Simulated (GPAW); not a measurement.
# KCrF3 (P4/mmm): the F K absorption edge, part 2 of 3

Wanted: the F K-edge spectrum of KCrF3 (P4/mmm), site by site, with its photon-energy scale.

GPAW 26.7.0; X-ray absorption from dipole matrix elements to empty bands, plane-wave PAW LDA.

So far. Step 2 (Ground state of the crystal): The mesh shows no gap, so the system is treated as a metal and the core electron is put at the Fermi level (neutral cell). Step 3 (Spectrum without a core hole, F atom 5): Main maxima below 24 eV (height): 0.3 eV (0.66), 3.2 eV (1.07), 7.0 eV (2.30), 9.4 eV (1.41) and 17.6 eV (1.12). A K edge sees empty p states; the first features are F p mixed into the empty d states of the Cr neighbours, and the broad ones above probably into the cations' higher empty bands.

### 5. Spectrum with XCH, F atom 3

The holes are 5.8 Å apart. In GPAW the data set carries the hole's charge, so charge=0 means a charged cell and charge=-1 a neutral one. The excited electron is kept in the cell, where it fills the lowest empty states and screens the hole. After the field has converged, empty bands are computed with the density fixed and the dipole matrix elements are summed.

The absorber has 2 Cr at 2.05 Å (linear, site symmetry mmm).

Input file xas.py:

```python
import numpy as np
from ase import Atoms
from ase.parallel import parprint, paropen
from gpaw import GPAW, PW, FermiDirac, Mixer, MixerDif, setup_paths
from gpaw.test import gen
setup_paths.insert(0, '.')
gen('F', name='fch1s', xcname='LDA', corehole=(1, 0, 1), write_xml=True)
from gpaw.mpi import world
world.barrier()

atoms = Atoms('Cr2K2F6',
    cell=[[-4.09361, 4.09361, 0],
     [-4.09361, -4.09361, 0],
     [4.09361, 0, 4.600637]],
    scaled_positions=[[0, 0, 0],
     [0.5, 0.5, 0],
     [0.25, 0.75, 0.5],
     [0.75, 0.25, 0.5],
     [0.75, 0.75, 0],
     [0.25, 0.25, 0],
     [0.25, 0.75, 0],
     [0.75, 0.25, 0],
     [0.25, 0.25, 0.5],
     [0.75, 0.75, 0.5]],
    magmoms=[3.0, 3.0, 0.0, 0.0, 0.0, 0.0, 0.0, 0.0, 0.0, 0.0],
    pbc=True)
atoms.calc = calc = GPAW(legacy_gpaw=True, mode=PW(500, force_complex_dtype=True), xc='LDA', setups={4: 'fch1s'},
    kpts={'size': (4, 4, 4), 'gamma': True}, occupations=FermiDirac(0.1),
    charge=-1, mixer=MixerDif(0.05, 8, 50), maxiter=150,
    convergence={'density': 0.0001, 'eigenstates': 1e-6}, txt='scf.txt')
energy = atoms.get_potential_energy() + calc.get_reference_energy()
ef = calc.get_fermi_level()
out = dict(energy=energy, fermi=ef, forces=atoms.get_forces().tolist(), magmoms=atoms.get_magnetic_moments().tolist())
parprint(f'all-electron energy {energy:.4f} eV, Fermi level {ef:.4f} eV')
ev = np.array([[calc.get_eigenvalues(k, s) for k in range(len(calc.get_ibz_k_points()))] for s in range(calc.get_number_of_spins())])
out['homo'], out['lumo'], out['counts'] = ev[ev < ef].max(), ev[ev > ef].min(), sorted(set((ev < ef).sum((0, 2)).tolist()))
out['filled'] = (ev[:, 0] < ef).sum(1).tolist()

from ase.units import Ha
from gpaw.xas import dipole_matrix_elements
nb = int(calc.get_number_of_electrons() / 2) + 105
top, nb = nb, nb + 8 + nb // 12
nscf = calc.fixed_density(kpts={'size': (5, 5, 5), 'gamma': True}, nbands=nb,
    convergence={'bands': top, 'eigenstates': 5e-3}, maxiter=60, txt='nscf.txt')
cell = atoms.cell.array
ops = [cell.T @ U.T @ np.linalg.inv(cell.T) for U in nscf.wfs.kd.symmetry.op_scc]
E = np.arange(-6, 34, 0.1)
fwhm = np.interp(E, [4, 25], [0.9, 3.5])
Y, X, zero, highest = 0, 0, 1e9, 1e9
for spin in range(nscf.get_number_of_spins()):
    wfs = nscf.wfs
    mine = wfs.bd.get_slice()  # this rank's bands
    A = dipole_matrix_elements(wfs.setups[4])
    eps = np.zeros((wfs.kd.nibzkpts, nb))
    d = np.zeros((3, A.shape[1], wfs.kd.nibzkpts, nb), complex)
    for kpt in wfs.kpt_u:
        if kpt.s == spin and 4 in kpt.P_ani:
            eps[kpt.k, mine] = kpt.eps_n * Ha
            d[:, :, kpt.k, mine] = (kpt.weight * wfs.nspins / 2) ** 0.5 * np.inner(A, kpt.P_ani[4])
    world.sum(eps)
    world.sum(d)
    T = np.einsum('amkn,bmkn->abkn', d, d.conj()).real
    T = sum(np.einsum('ai,ijkn,bj->abkn', R, T, R) for R in ops) / len(ops)
    empty = eps > ef
    zero, highest = min(zero, eps[empty].min()), min(highest, eps[:, top - 1].min())
    lines = [(eps, T, empty)] if spin == 0 else lines + [(eps, T, empty)]
for eps, T, empty in lines:
    f = np.einsum('aakn->akn', T).reshape(3, -1)
    x = eps.ravel() - zero
    w = np.interp(x, E, fwhm) / 2.35482
    g = np.exp(-0.5 * ((E[:, None] - x) / w) ** 2) / (w * (2 * np.pi) ** 0.5)
    Y = Y + (f * empty.ravel()) @ g.T
    X = X + (f * ~empty.ravel()) @ g.T
out.update(E=E.round(2).tolist(), xas=Y.tolist(), xes=X.tolist(), zero=zero, valid=highest - zero, nk=len(eps), nb=nb)
for i in range(0, len(E), 10):
    parprint(f'{E[i]:7.2f}', *(f'{v:10.3e}' for v in Y[:, i]))
import json
with paropen('out.json', 'w') as f:
    json.dump(out, f)
```

Run with:

```console
$ OMP_NUM_THREADS=1 mpirun -n 4 gpaw python xas.py
```

Numbers of over 12 decimals in the logs are rounded to 6 here.

Log:

```text
Input parameters:
  charge: -1
  convergence: {density: 0.0001,
                eigenstates: 1e-06}
  kpts: {gamma: True,
         size: (4, 4, 4)}
  maxiter: 150
  mixer: {backend: pulay,
          beta: 0.05,
          method: difference,
          nmaxold: 8,
          weight: 50}
  mode: {ecut: 500.0,
         force_complex_dtype: True,
         name: pw}
  occupations: {fixmagmom: False,
                name: fermi-dirac,
                width: 0.1}
  setups: {4: fch1s}

Initialize ...

[... PAW data sets ...]

Reference energy: -105225.138554  # eV

Spin-polarized calculation.
Initial magnetic moment: 6.000000

[... convergence settings ...]
Symmetries present (total): 4
  [... symmetry matrices ...]

64 k-points: 4 x 4 x 4 Monkhorst-Pack grid + [1/8,1/8,1/8]
18 k-points in the irreducible part of the Brillouin zone
       k-points in crystal coordinates                weights
   0:     0.00000000    0.00000000    0.00000000          1/64
   1:     0.00000000    0.00000000    0.25000000          2/64
   2:     0.00000000    0.00000000    0.50000000          1/64
   3:     0.25000000   -0.25000000    0.00000000          2/64
   4:     0.25000000   -0.25000000    0.25000000          4/64
   5:     0.25000000   -0.25000000    0.50000000          2/64
   6:     0.25000000    0.00000000    0.00000000          8/64
   7:     0.25000000    0.00000000    0.50000000          8/64
   8:     0.25000000    0.25000000   -0.25000000          2/64
   9:     0.25000000    0.25000000    0.25000000          2/64
          ...
  17:     0.50000000    0.50000000    0.50000000          1/64

Wave functions: Plane wave expansion
  Cutoff energy: 500.000 eV
  Number of coefficients (min, max): 3895, 3942
  Pulay-stress correction: 0.000000 eV/Ang^3 (de/decut=0.000000)
  Using FFTW library
  Wavefunction extrapolation:
    Improved wavefunction reuse through dual PAW basis

Occupation numbers: Fermi-Dirac:
  width: 0.1000  # eV

Eigensolver
   Davidson(niter=2)

Densities:
  Coarse grid: 32*32*32 grid
  Fine grid: 64*64*64 grid
  Total Charge: 0.000000

Density mixing:
  Method: difference
  Backend: pulay
  Linear mixing parameter: 0.05
  old densities: 8
  Width of damping distribution: 1.1
  Damping of long wavelength oscillations: 50

[... Hamiltonian set-up ...]
Number of atoms: 10
Number of atomic orbitals: 52
Number of bands in calculation: 52
Number of valence electrons: 73
Bands to converge: occupied

... initialized

Initializing position-dependent things.

Density initialized from atomic densities
Creating initial wave functions:
  52 bands from LCAO basis set

                    K
             F          F
                 K
               F
        F    Cr    F    Cr
            F

Atomic positions and initial magnetic moments

Positions:
   0 Cr     0.000000    0.000000    0.000000    ( 0.0000,  0.0000,  3.0000)
   1 Cr    -4.093610    0.000000    0.000000    ( 0.0000,  0.0000,  3.0000)
   2 K     -2.046805   -2.046805    2.300318    ( 0.0000,  0.0000,  0.0000)
   3 K     -2.046805    2.046805    2.300318    ( 0.0000,  0.0000,  0.0000)
   4 F     -6.140415    0.000000    0.000000    ( 0.0000,  0.0000,  0.0000)
   5 F     -2.046805    0.000000    0.000000    ( 0.0000,  0.0000,  0.0000)
   6 F     -4.093610   -2.046805    0.000000    ( 0.0000,  0.0000,  0.0000)
   7 F     -4.093610    2.046805    0.000000    ( 0.0000,  0.0000,  0.0000)
   8 F      0.000000    0.000000    2.300318    ( 0.0000,  0.0000,  0.0000)
   9 F     -4.093610    0.000000    2.300318    ( 0.0000,  0.0000,  0.0000)

Unit cell:
           periodic     x           y           z      points  spacing
  1. axis:    yes   -4.093610    4.093610    0.000000    32     0.1531
  2. axis:    yes   -4.093610   -4.093610    0.000000    32     0.1531
  3. axis:    yes    4.093610    0.000000    4.600637    32     0.1438

  Lengths:   5.789239   5.789239   6.158206
[...]
5 F  ( 0.000000,  0.000000,  0.032889)
   6 F  ( 0.000000,  0.000000,  0.029491)
   7 F  ( 0.000000,  0.000000,  0.029491)
   8 F  ( 0.000000,  0.000000,  0.030321)
   9 F  ( 0.000000,  0.000000,  0.030321)

Energy contributions relative to reference atoms: (reference = -105225.138554)

Kinetic:        +72.142087
Potential:      -77.275750
External:        +0.000000
XC:             -78.839872
Entropy (-ST):   -0.086381
Local:           +0.207292
SIC:             +0.000000
--------------------------
Free energy:    -83.852624
Extrapolated:   -83.809434

Spin contamination: 1.551447 electrons
Showing only first 2 kpts
                      Up                     Down
 Kpt  Band  Eigenvalues  Occupancy  Eigenvalues  Occupancy
  0    34      3.85372    1.00000      6.83727    0.00001
  0    35      4.36209    1.00000      6.95691    0.00000
  0    36      4.48619    0.99999      7.58428    0.00000
  0    37      4.60078    0.99998      7.63223    0.00000

  1    34      4.02487    1.00000      7.04830    0.00000
  1    35      4.30452    1.00000      7.16491    0.00000
  1    36      4.65251    0.99997      7.40486    0.00000
  1    37      4.65302    0.99997      7.75464    0.00000

Fermi level: 5.68606

No gap
No difference between direct/indirect transitions

Forces in eV/Ang:
  0 Cr   -2.64420    0.00000    0.00000
  1 Cr    2.64420    0.00000    0.00000
  2 K    -0.00000    0.00000   -0.00000
  3 K    -0.00000    0.00000    0.00000
  4 F     0.00000    0.00000    0.00000
  5 F     0.00000    0.00000    0.00000
  6 F     0.00000    0.00000    0.00000
  7 F     0.00000   -0.00000    0.00000
  8 F    -0.00000    0.00000   -0.00000
  9 F    -0.00000    0.00000    0.00000
Scalar-relativistic atomic LDA calculation for F (Fluorine, Z=9)
Core hole in 1s state (1s occupation: 1.0)
300 radial gridpoints.
|------------------------------------------------|
|------------------------------------------------|
[... the atom generator's iteration count ...]

Energy contributions:
-------------------------
Kinetic:      +73.074518
XC:            -7.529720
Potential:   -138.883139
-------------------------
Total:        -73.338341

state      eigenvalue         ekin         rmax
-----------------------------------------------
1s^1.0 :   -27.508849    38.870947        0.112
2s^2.0 :    -1.877741     5.094802        0.712
2p^5.0 :    -1.212468     4.802793        0.605
-----------------------------------------------
(units: Bohr and Hartree)

Generating PAW setup
Kinetic energy of the core from tauc = 38.910803
Cutoffs:
rc(s)=1.200
rc(p)=1.200
rc(d)=1.200
rc(vbar)=1.080
rc(comp)=1.200
rc(nct)=1.200

Kinetic energy of the core states: 38.870947
Charge: 1.0
Core electrons: 1.0
Valence electrons: 7.0
Pseudo-core charge: 0.000102
Shape function alpha=6.944
Pseudo-electron charge 5.398325
state    eigenvalue         norm
--------------------------------
2s(2) :    -1.877741     1.039630
*s    :    -0.877741
2p(5) :    -1.212468     0.663793
*p    :    -0.212468
*d    :     0.000000
--------------------------------

Diagonalizing with gridspacing h=0.050

state   all-electron     PAW
-------------------------------
2s:      -1.877741    -1.879888
2p:      -1.212468    -1.215269
*d:                   -0.058611
*f:                   -0.013370
-------------------------------
<dir> UserWarning: Initial realspace grid (30,30,32) inconsistent with symmetries.
  warnings.warn(
<dir> UserWarning: Using symmetrized grid: (32,32,32).

  warnings.warn('Using symmetrized grid: ({},{},{}).\n'.format(*N_c))
<dir> UserWarning: Initial realspace grid (30,30,32) inconsistent with symmetries.
  warnings.warn(
<dir> UserWarning: Using symmetrized grid: (32,32,32).

  warnings.warn('Using symmetrized grid: ({},{},{}).\n'.format(*N_c))
<dir> UserWarning: Initial realspace grid (30,30,32) inconsistent with symmetries.
  warnings.warn(
<dir> UserWarning: Using symmetrized grid: (32,32,32).

  warnings.warn('Using symmetrized grid: ({},{},{}).\n'.format(*N_c))
<dir> UserWarning: Initial realspace grid (30,30,32) inconsistent with symmetries.
  warnings.warn(
<dir> UserWarning: Using symmetrized grid: (32,32,32).

  warnings.warn('Using symmetrized grid: ({},{},{}).\n'.format(*N_c))
all-electron energy -105308.9480 eV, Fermi level 5.6861 eV
  -6.00  1.298e-59  7.631e-61  4.273e-62
  -5.00  3.253e-43  1.819e-44  1.113e-45
  -4.00  9.084e-30  4.622e-31  3.221e-32
  -3.00  2.936e-19  1.260e-20  1.111e-21
  -2.00  1.168e-11  3.778e-13  5.338e-14
  -1.00  6.238e-07  1.488e-08  5.518e-09
  -0.00  5.893e-05  2.819e-06  3.319e-06
[...]
31.00  8.403e-05  7.749e-05  7.014e-05
  32.00  6.267e-05  6.803e-05  6.074e-05
  33.00  5.721e-05  6.691e-05  5.449e-05
[key lines of the parts left out:]
Converged after 29 iterations.
Dipole moment: (-0.973846, -0.000000, 0.000000) |e|*Ang
```

The job ended after 2.3 min (4 MPI ranks of Intel Xeon Platinum 8488C (Sapphire Rapids), shared host; peak memory 0.59 GiB; 9.1 min of CPU time).

The F K spectrum, F atom 3, excited-electron core hole (neutral cell) (energy from the lowest empty level; intensity scaled to a mean of 1 over the first 20 eV; polarised curves are means over the symmetry-equivalent atoms):

```
E (eV)  isotropic  ε ⊥ c  ε ∥ c
  -2.0       0.00   0.00   0.00
  -0.5       0.07   0.10   0.00
   1.0       0.97   0.85   1.22
   2.5       1.28   1.55   0.76
   4.0       1.95   1.96   1.94
   5.5       1.04   1.10   0.93
   7.0       1.40   1.69   0.81
   8.5       0.88   1.07   0.50
  10.0       0.63   0.86   0.19
  11.5       0.43   0.49   0.33
  13.0       0.80   0.64   1.12
  14.5       1.20   1.03   1.55
  16.0       1.12   1.14   1.07
  17.5       0.74   0.70   0.82
  19.0       0.63   0.49   0.92
  20.5       0.80   0.59   1.23
  22.0       1.04   0.88   1.38
  23.5       1.11   1.03   1.27
  25.0       1.00   1.02   0.97
  26.5       1.06   1.18   0.82
  28.0       1.35   1.58   0.90
  29.5       1.50   1.70   1.11
```

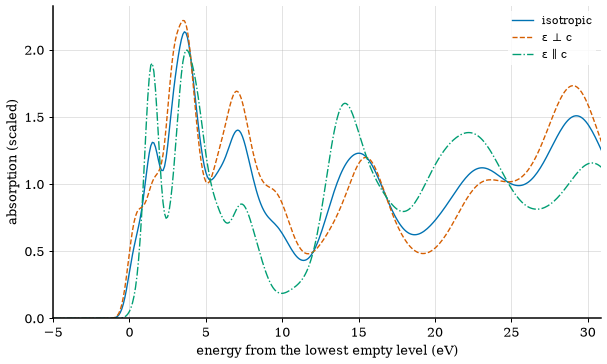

The F K edge, F atom 3, excited-electron core hole (neutral cell): main maxima at 1.5, 3.6 and 7.1 eV.

Main maxima below 24 eV (height): 1.5 eV (1.31), 3.6 eV (2.14), 7.1 eV (1.40), 15.0 eV (1.23) and 23.1 eV (1.12). 

The total-energy difference is 680.00 eV.

### 6. Spectrum with XCH, F atom 5

The holes are 5.8 Å apart. The excited electron is kept in the cell, where it fills the lowest empty states and screens the hole. After the field has converged, empty bands are computed with the density fixed and the dipole matrix elements are summed.

xas.py, as its differences from that of step 5:

```diff
@@ -26,3 +26,3 @@
     pbc=True)
-atoms.calc = calc = GPAW(legacy_gpaw=True, mode=PW(500, force_complex_dtype=True), xc='LDA', setups={4: 'fch1s'},
+atoms.calc = calc = GPAW(legacy_gpaw=True, mode=PW(500, force_complex_dtype=True), xc='LDA', setups={8: 'fch1s'},
     kpts={'size': (4, 4, 4), 'gamma': True}, occupations=FermiDirac(0.1),
@@ -52,3 +52,3 @@
     mine = wfs.bd.get_slice()  # this rank's bands
-    A = dipole_matrix_elements(wfs.setups[4])
+    A = dipole_matrix_elements(wfs.setups[8])
     eps = np.zeros((wfs.kd.nibzkpts, nb))
@@ -56,5 +56,5 @@
     for kpt in wfs.kpt_u:
-        if kpt.s == spin and 4 in kpt.P_ani:
+        if kpt.s == spin and 8 in kpt.P_ani:
             eps[kpt.k, mine] = kpt.eps_n * Ha
-            d[:, :, kpt.k, mine] = (kpt.weight * wfs.nspins / 2) ** 0.5 * np.inner(A, kpt.P_ani[4])
+            d[:, :, kpt.k, mine] = (kpt.weight * wfs.nspins / 2) ** 0.5 * np.inner(A, kpt.P_ani[8])
     world.sum(eps)
```

Log:

```text
Input parameters:
  charge: -1
  convergence: {density: 0.0001,
                eigenstates: 1e-06}
  kpts: {gamma: True,
         size: (4, 4, 4)}
  maxiter: 150
  mixer: {backend: pulay,
          beta: 0.05,
          method: difference,
          nmaxold: 8,
          weight: 50}
  mode: {ecut: 500.0,
         force_complex_dtype: True,
         name: pw}
  occupations: {fixmagmom: False,
[...]
<dir> UserWarning: Using symmetrized grid: (32,32,32).

  warnings.warn('Using symmetrized grid: ({},{},{}).\n'.format(*N_c))
all-electron energy -105309.7954 eV, Fermi level 5.7472 eV
  -6.00  2.758e-63  2.758e-63  2.381e-59
  -5.00  9.427e-47  9.427e-47  5.733e-43
  -4.00  4.521e-33  4.521e-33  1.488e-29
  -3.00  3.633e-22  3.633e-22  4.178e-19
[...]
32.00  4.580e-05  4.580e-05  4.519e-05
  33.00  4.526e-05  4.526e-05  3.348e-05
[key lines of the parts left out:]
Converged after 23 iterations.
Dipole moment: (0.981009, 0.000000, -0.000000) |e|*Ang
Free energy:    -84.695160
Fermi level: 5.74722
```

Wall time 93 s (4 MPI ranks); peak memory 0.54 GiB; 6.2 min of CPU time.

The F K spectrum, F atom 5, excited-electron core hole (neutral cell) (energy from the lowest empty level; intensity scaled to a mean of 1 over the first 20 eV; polarised curves are means over the symmetry-equivalent atoms):

| E (eV) | isotropic | ε ⊥ c | ε ∥ c |
| --- | --- | --- | --- |
| -2.0 | 0.00 | 0.00 | 0.00 |
| -0.5 | 0.04 | 0.01 | 0.12 |
| 1.0 | 0.60 | 0.70 | 0.40 |
| 2.5 | 1.75 | 1.17 | 2.92 |
| 4.0 | 1.56 | 1.71 | 1.26 |
| 5.5 | 1.45 | 1.69 | 0.97 |
| 7.0 | 1.05 | 0.59 | 1.96 |
| 8.5 | 1.07 | 0.87 | 1.48 |
| 10.0 | 0.66 | 0.56 | 0.86 |
| 11.5 | 0.30 | 0.22 | 0.47 |
| 13.0 | 0.41 | 0.51 | 0.20 |
| 14.5 | 1.08 | 1.46 | 0.33 |
| 16.0 | 1.41 | 1.90 | 0.43 |
| 17.5 | 0.91 | 1.19 | 0.37 |
| 19.0 | 0.71 | 0.77 | 0.60 |
| 20.5 | 0.88 | 0.83 | 0.99 |
| 22.0 | 1.14 | 1.05 | 1.34 |
| 23.5 | 1.34 | 1.17 | 1.68 |
| 25.0 | 1.39 | 1.15 | 1.85 |
| 26.5 | 1.36 | 1.11 | 1.85 |
| 28.0 | 1.32 | 1.11 | 1.75 |
| 29.5 | 1.24 | 1.08 | 1.56 |
| 31.0 | 0.96 | 0.89 | 1.08 |

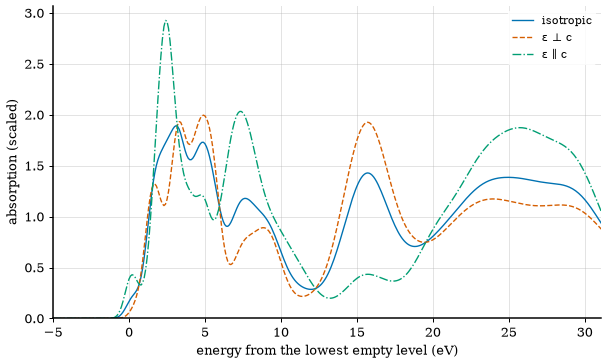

The F K edge, F atom 5, excited-electron core hole (neutral cell): main maxima at 3.1, 4.9 and 15.7 eV.

Main maxima below 24 eV (height): 3.1 eV (1.89), 4.9 eV (1.73), 7.7 eV (1.18) and 15.7 eV (1.43). 

The total-energy difference is 679.15 eV.

(Part 2 of 3 ends here.)

[Banner, clock and machine lines of the logs are left out without a mark of their own.]

[Logs are printed without paths, hosts, clocks, repeated set-up lines and the standing remarks that a program may print on its own settings, such as how far it seeks lower states.]

[Hosts, paths, dates, database ids (printed as entryN), source tags and the programs' standing remarks are cut or masked in the printed files.]

[Lists of maxima count a maximum above −3 eV only where it reaches 4 % of the highest in the window and stands out from its surroundings by 2 % of it (1.5 % where it reaches 55 %); shoulders and weaker maxima are passed over, and of the rest the first, up to two pre-edge ones and the few strongest are named.]
